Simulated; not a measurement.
## Rb: single-point calculation

System: Rb (P-1, 2 atoms in the cell).
Method: DFT PBE, scalar-relativistic, plane waves, PAW, no spin polarisation.

The structure derives from a Materials Project entry. Figures and captions count atoms from 1; the log counts them from 0 in places.

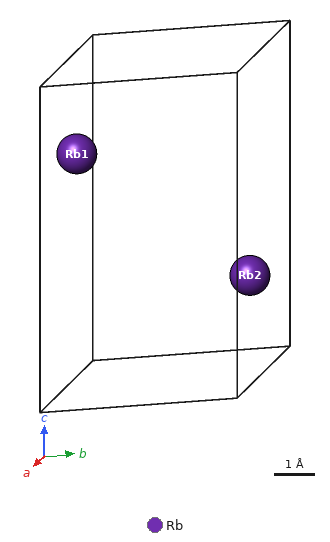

Figure 1. The input geometry (ball-and-stick view of the cell of the calculation, seen slightly off an axis; atoms are numbered from 1 in the order of the input). Near neighbours in the crystal (not all of them lie inside the picture): Rb has 12 Rb at 4.95 to 5.31 Å.

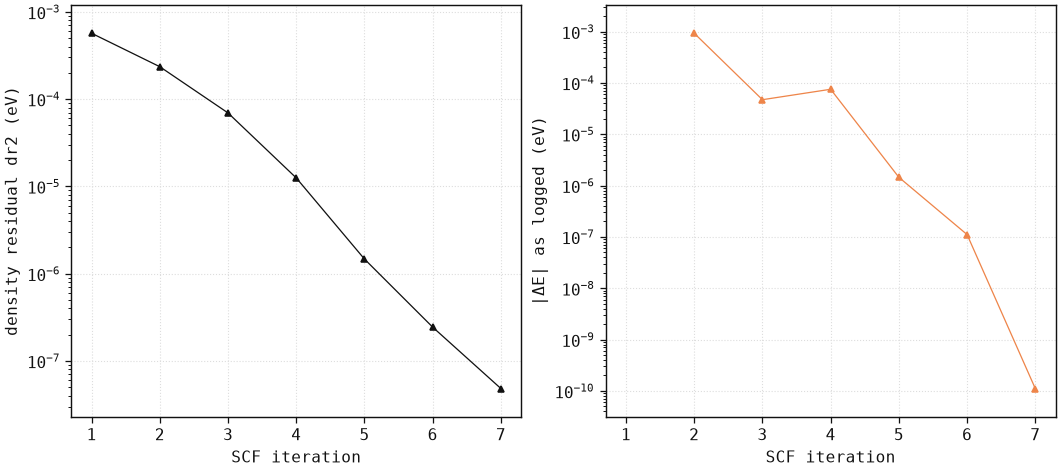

Figure 2. Convergence of the self-consistent field: density residual dr2 and size of the energy change against the SCF iteration. The residual falls at every step.

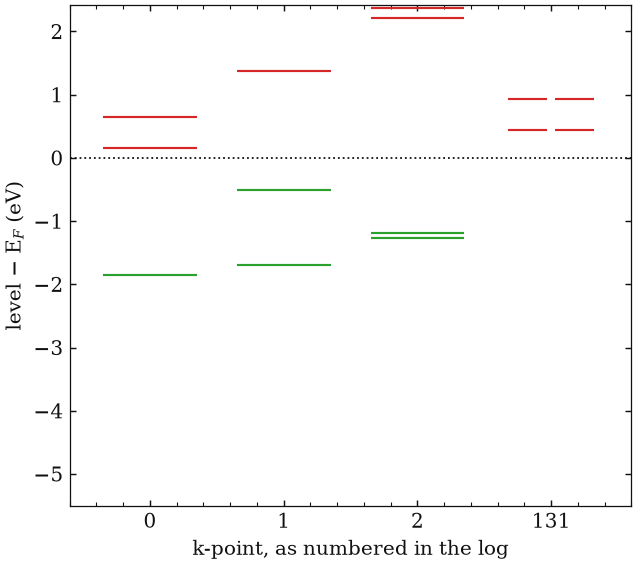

Figure 3. Kohn–Sham levels near the Fermi level (dotted) at the few k-points that the log prints; levels within 0.02 eV of each other stand side by side. The system is metallic on the full mesh.

The input that produced these results follows, with the program's output.

### The input
```yaml
crystal:
  lattice:
    - [2.53817626, -4.44471898, 0.0]
    - [2.53817626, 4.44471898, 0.0]
    - [0.0, 0.0, 8.4480028]
  atoms:
    - { symbol: Rb, position: [0.8461912905, 0.1454880737, 0.7635519902] }
    - { symbol: Rb, position: [0.16028874, 0.83971126, 0.25] }
basis:
  ecutwfc: 500
  fft_grid_basis: typed
kpoints:
  mp_grid: { grid: [8, 8, 4] }
hamiltonian:
  xc: pbe
  pseudopotentials: { kind: paw }
scf:
  occupations: { method: gaussian, width: 0.05 }
output:
  forces: true
  stress: true
  eigenvalues: true
  bader: true
  write_density: true
  volumetric_format: npy
```

Command:
```bash
dft run input.yaml --threads 1 --pin off --max-ram 2560MiB --backend cpu --events-out ev --progress --plain --runs-dir out
```

### The program's output
```
Engine: dft, aarch64-unknown-linux-gnu
Pseudopotentials: kind: paw
Pseudopotential: Rb, paw, valence charge 9, recommended cutoff 420 eV (normal), Rb.paw
Functional definition: PBE
  parameter kappa = 0.804
  parameter beta = 0.06672455060314922
  exchange = pbe_x(kappa = kappa, mu = beta*pi^2/3)
  correlation = pbe_c(beta = beta)
Crystal: 2 atoms, lattice volume = 190.612 Å³
Basis set: ecut = 500 eV, 4835 PW (Γ), exchange–correlation on 80×80×128 points (8 copies of the dense FFT grid, shifted against one another)
Bands: 13, of which v1, the nominal top of the filled ones, is band 9 counted from 1 (8 counted from 0)
Symmetry: 2 space group operations
Space group: P-1 (ITA 2), of the structure as read, at distance tolerance 5.8e-5 Å
k-points: 132 of 256
Non-local potential: Rb, projectors of the file, l = 0: 3, l = 1: 2, l = 2: 2
PAW form: soft (Blöchl's): semilocal exchange-correlation on the pseudo side does not see the compensation charge
PAW one-centre angular grid: Rb, 110 points (default); XC on 64 Gauss nodes
Initial density: superposition of atomic densities (neutral atoms: chi_scale 0, normalization atom), corrected by the library's trained network
Initial wavefunctions: pseudopotential atomic-orbital guess
Functional: x = pbe(κ = 0.804, μ = 0.2195149727645171), c = pbe(β = 0.06672455060314922)
SCF iter   1: F=—  HF=-6534.693914 eV  |F-HF|=—  |Δ(HF+E_count)|=         —  Δρ=2.91e-4  dr2=5.68e-4  ethr=1.77e-3  ⟨swp⟩=8.1  Hψ=12243  notcnv=0
preconditioner: auto → Kerker (q_TF=auto, 1.841 Å⁻¹)  [metal: Δε(μ)=0.003 eV  Ē_g=2.219 eV  σ=0.050 eV  W_gap=0.04  n_scr=22 (ndim 8)  ℏωp=3.8 eV  f_vac=0.000  D(μ)=3.30/eV (n_scr^D=22)]
SCF iter   2: F=—  HF=-6534.694842 eV  |F-HF|=—  |Δ(HF+E_count)|=   9.28e-4  Δρ=1.93e-4  dr2=2.35e-4  ethr=3.16e-6  ⟨swp⟩=3.1  Hψ=4484  notcnv=0
SCF iter   3: F=—  HF=-6534.694889 eV  |F-HF|=—  |Δ(HF+E_count)|=   4.71e-5  Δρ=1.17e-4  dr2=6.94e-5  ethr=1.30e-6  ⟨swp⟩=1.8  Hψ=1833  notcnv=0
SCF iter   4: F=—  HF=-6534.694964 eV  |F-HF|=—  |Δ(HF+E_count)|=   7.52e-5  Δρ=7.84e-5  dr2=1.25e-5  ethr=3.86e-7  ⟨swp⟩=1.6  Hψ=1798  notcnv=0
SCF iter   5: F=—  HF=-6534.694966 eV  |F-HF|=—  |Δ(HF+E_count)|=   1.45e-6  Δρ=2.42e-5  dr2=1.47e-6  ethr=6.95e-8  ⟨swp⟩=1.8  Hψ=1833  notcnv=0
SCF iter   6: F=—  HF=-6534.694966 eV  |F-HF|=—  |Δ(HF+E_count)|=   1.11e-7  Δρ=7.27e-6  dr2=2.44e-7  ethr=8.15e-9  ⟨swp⟩=1.9  Hψ=1938  notcnv=0
SCF iter   7: F=-6534.694966 eV  HF=-6534.694966 eV  |F-HF|=1.76e-8  |Δ(HF+E_count)|=  1.11e-10  Δρ=3.81e-6  dr2=4.83e-8  ethr=5.56e-10  ⟨swp⟩=5.9  Hψ=8187  notcnv=0
SCF 1 converged in 7 iterations: F = -6534.694966 eV  dr2 = 4.83e-8
  greatest PAW one-centre occupation: 0.975 electrons in one spin orbital (limit 2), on the Rb atom at site 1 (counted from 0), in its partial waves of l = 0
SCF converged after 7 iterations
Free energy (F): -6534.694966 eV
Harris-Foulkes:  -6534.694966 eV  (|F-HF|=1.76e-8)
Internal energy: -6534.690822 eV  (E = F + TS)
E sigma→0 (E₀):  -6534.692894 eV
Entropy (-TS):   -0.004144 eV (-2.072 meV/atom)
Fermi energy:    1.698299 eV
--- Per-component energies (eV) ---
  E_band       = -241.565882
  E_kinetic    = 381.305613
  E_local      = -1437.572629  (includes V_loc(G=0)·N_el)
  E_nonlocal   = 347.103895
  E_hartree    = 405.834452
  E_xc         = -258.375879
  E_vxc        = -270.136492  (∫ρ·V_xc dr)
  E_paw        = -5236.029987  (= ΣΔE_a)
  E_vpaw       = -73.938079  (= ΣTr[D̂ρ^β])
  E_aug_tail   = -0.000001  (compensation charges beyond the density's cutoff)
  E_ewald      = -736.956286
  E_smearing   = -0.004144  (= −TS)
  E_closure    = 0.000000  (closes the sum)
  Σ components = -6534.694966   (vs F -6534.694966, Δ=0.00e0)
--- Forces (eV/Å), atoms counted from 1 ---
  atom   1  Rb     0.00077240     0.00999195    -0.03631813
  atom   2  Rb    -0.00077240    -0.00999195     0.03631813
  max |Σ_I F_I| component: 0.00e0 eV/Å
--- Stress (GPa, compression-positive) ---
       -0.108675      -0.003264      -0.000394
       -0.003264      -0.055389      -0.005117
       -0.000394      -0.005117      -0.132486
  P = ⅓ Tr σ = -0.0989 GPa (-0.989 kbar)
--- Band table (eV; the first three rows and the last of 132) ---
  k-point 0: bands = ["-27.1679", "-27.1650", "-11.2940", "-11.2281", "-11.2228", "-11.2153", "-11.2152", "-11.2146", "-0.1579", "1.8581", "2.3503", "5.1336", "5.1875"]
  k-point 1: bands = ["-27.1675", "-27.1654", "-11.2831", "-11.2279", "-11.2248", "-11.2218", "-11.2165", "-11.2163", "0.0051", "1.1866", "3.0781", "4.8195", "5.1399"]
  k-point 2: bands = ["-27.1669", "-27.1661", "-11.2619", "-11.2483", "-11.2229", "-11.2200", "-11.2196", "-11.2182", "0.4383", "0.5127", "3.9170", "4.0723", "5.2221"]
  k-point 131: bands = ["-27.1645", "-27.1644", "-11.2957", "-11.2935", "-11.2359", "-11.2353", "-11.2345", "-11.2318", "2.1419", "2.1455", "2.6363", "2.6371", "4.1719"]
--- Bader charges: 2 sites ---
  site symbol  charge [e]  shift [e]
     0     Rb      0.0000     0.0000
     1     Rb      0.0000     0.0000
  estimated error of the sums over rays = 7.6e-5 e
```

### Results in brief

```json
{"quantity": "outcome", "value": "converged"}
{"quantity": "space group (tolerance 0.01 Å)", "value": "P-1 (2)"}
{"quantity": "electrons treated", "value": "18"}
{"quantity": "free energy", "value": "−6534.6950 eV"}
{"quantity": "Fermi energy", "value": "1.698 eV"}
{"quantity": "gap on the k-point mesh", "value": "none (metallic)"}
{"quantity": "pressure", "value": "−0.10 GPa"}
{"quantity": "largest force (length of the vector)", "value": "0.038 eV/Å"}
{"quantity": "hardware", "value": "1 thread of Arm Neoverse V2, 112 GiB of memory available, shared host"}
{"quantity": "wall time", "value": "27 s"}
{"quantity": "peak memory", "value": "0.63 GiB"}
```
